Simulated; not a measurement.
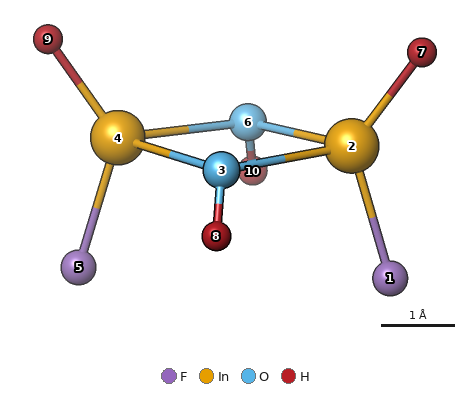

**Figure 1.** The structure as given in the input (ball-and-stick view, seen at a tilt; atoms are numbered from 1 in the order of the input). Sticks mark near contacts. Bond lengths as drawn: F–In 1.95 Å, H–In 1.69 Å, H–O 0.96 Å and In–O 2.14 Å.

**Single-point calculation, with input and output: In2H4O2F2**

System: In2H4O2F2.
Method: RKS PBE-D4/def2-TZVPP.

The geometry comes from this level: PBE0-D4/def2-TZVP. Figures and captions count atoms from 1; the log counts them from 0 in places.

Input file:
```yaml
crystal:
  periodic: [false, false, false]
  atoms:
    - {symbol: F, position_ang: [-0.061567, -1.388274, -2.310500]}
    - {symbol: In, position_ang: [1.096435, -0.959824, -0.798570]}
    - {symbol: O, position_ang: [-0.300240, -1.093812, 0.820482]}
    - {symbol: In, position_ang: [-0.649699, 0.991770, 1.164232]}
    - {symbol: F, position_ang: [-2.388532, 1.212975, 0.305161]}
    - {symbol: O, position_ang: [0.650273, 1.118876, -0.534006]}
    - {symbol: H, position_ang: [2.680003, -1.468483, -0.518290]}
    - {symbol: H, position_ang: [-1.107217, -1.545556, 0.551690]}
    - {symbol: H, position_ang: [-0.112090, 1.652004, 2.620269]}
    - {symbol: H, position_ang: [0.192625, 1.480323, -1.300457]}
basis:
  gaussian: {orbitals: def2-TZVPP}
hamiltonian: {xc: pbe, dispersion: d4}
output: {forces: true, orbitals: {seedname: orbitals}}
```

Command:
```bash
dft run in.yaml --threads 4 --pin off --events-out ev --progress --plain --max-ram 11315MiB
```

The program's output:
```
Functional definition: PBE
  name "PBE"
  cite "Perdew, Burke & Ernzerhof, Phys. Rev. Lett. 77, 3865 (1996) doi:10.1103/PhysRevLett.77.3865"
  parent pbe
  parameter kappa = 0.804
  parameter beta = 0.06672455060314922
  exchange = pbe_x(kappa = kappa, mu = beta*pi^2/3)
  correlation = pbe_c(beta = beta)
1626 factors; their error is unknown
mean field evaluation 1: about -19920.5758 eV, gradient 1.1e2 eV
mean field evaluation 2: about -19775.5768 eV, gradient 2.8e2 eV
mean field evaluation 4: about -19939.0959 eV, gradient 1.8e1 eV
mean field evaluation 8: about -19939.7674 eV, gradient 8.9e-2 eV
mean field evaluation 16: about -19939.7585 eV, gradient 2.5e-4 eV
mean field -19939.75845405 eV, -732.7726075327 hartree, gradient 5.5e-6 eV, S^2 0.000000; 0 other end points of the search recorded, 0 dependent functions left out
the calculation of the forces begins
reference -19939.75854107 eV, -732.7726107307 hartree; 40, 40 occupied and 240, 240 virtual orbitals, 1626 factors
Total energy: -19940.00173085 eV, -732.7815477902 hartree
Atom 0 at    -0.061567    -1.388274    -2.310500 Å, force    -0.300914    -0.114857    -0.398841 eV/Å
Atom 1 at     1.096435    -0.959824    -0.798570 Å, force     0.417822    -0.141700     0.061622 eV/Å
Atom 2 at    -0.300240    -1.093812     0.820482 Å, force     0.257491    -0.145216     0.373481 eV/Å
Atom 3 at    -0.649699     0.991770     1.164232 Å, force     0.129211     0.180950     0.385995 eV/Å
Atom 4 at    -2.388532     1.212975     0.305161 Å, force    -0.457917     0.060634    -0.222322 eV/Å
Atom 5 at     0.650273     1.118876    -0.534006 Å, force     0.402448     0.192183     0.166922 eV/Å
Atom 6 at     2.680003    -1.468483    -0.518290 Å, force     0.117283    -0.029411     0.034108 eV/Å
Atom 7 at    -1.107217    -1.545556     0.551690 Å, force    -0.386272    -0.200783    -0.144022 eV/Å
Atom 8 at    -0.112090     1.652004     2.620269 Å, force     0.053614     0.041724     0.105691 eV/Å
Atom 9 at     0.192625     1.480323    -1.300457 Å, force    -0.232767     0.156476    -0.362633 eV/Å
Dipole moment:     0.509281     0.036506     0.416766 e Å
```

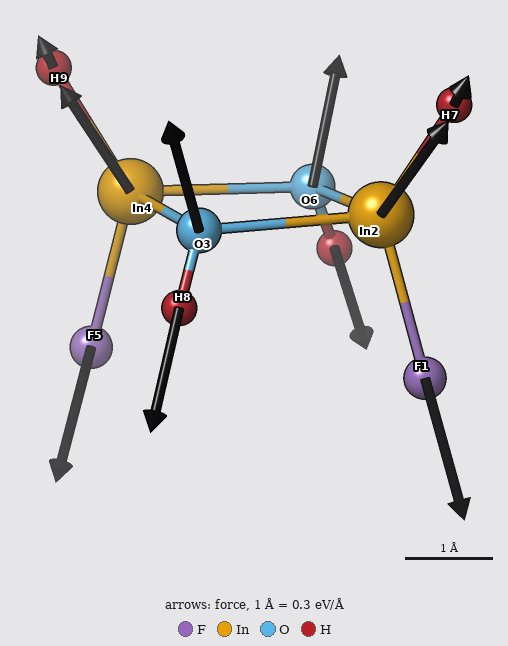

**Figure 2.** Forces on the atoms as black arrows (ball-and-stick view, seen at a tilt; atoms are numbered from 1 in the order of the input). The largest act on F1, F5 (0.51 eV/Å); O3, O6 (0.48 eV/Å); H8, H10 (0.46 eV/Å); In2, In4 (0.45 eV/Å). The geometry is not a stationary point of this energy.

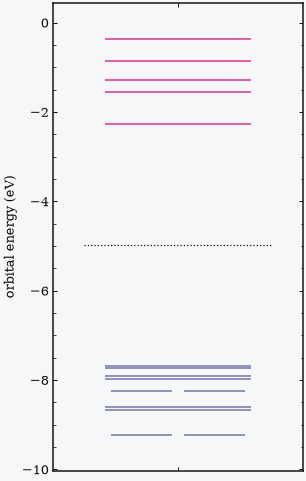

**Figure 3.** Orbital energies near the frontier; the dotted line parts filled from empty levels, and levels within 0.02 eV of each other stand side by side. Highest filled −7.68 eV, lowest empty −2.28 eV, 5.40 eV apart.

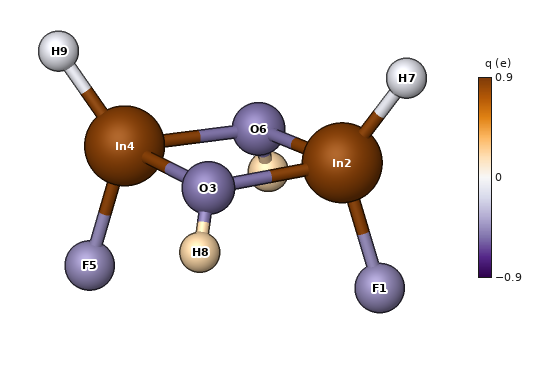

**Figure 4.** Mulliken charges, as the colour of each atom (ball-and-stick view, seen at a tilt; atoms are numbered from 1 in the order of the input; Mulliken charges depend strongly on the basis). By element: F −0.46, In +0.85, O −0.52 and H −0.09 to +0.21 e.

Summary:

| quantity | value |
| --- | --- |
| outcome | converged |
| total energy | −19940.0017 eV |
| mean-field energy | −19939.7585 eV |
| dispersion energy | −0.2432 eV |
| SCF solution under orbital rotations | stable |
| HOMO | −7.68 eV |
| LUMO | −2.28 eV |
| largest force (length of the vector) | 0.513 eV/Å |
| dipole moment | 3.17 D |
| hardware | 4 threads of Arm Neoverse V2, 23 GiB of memory available, shared host |
| wall time | 3.7 s (CPU time 13 s) |
| peak memory | 0.43 GiB |
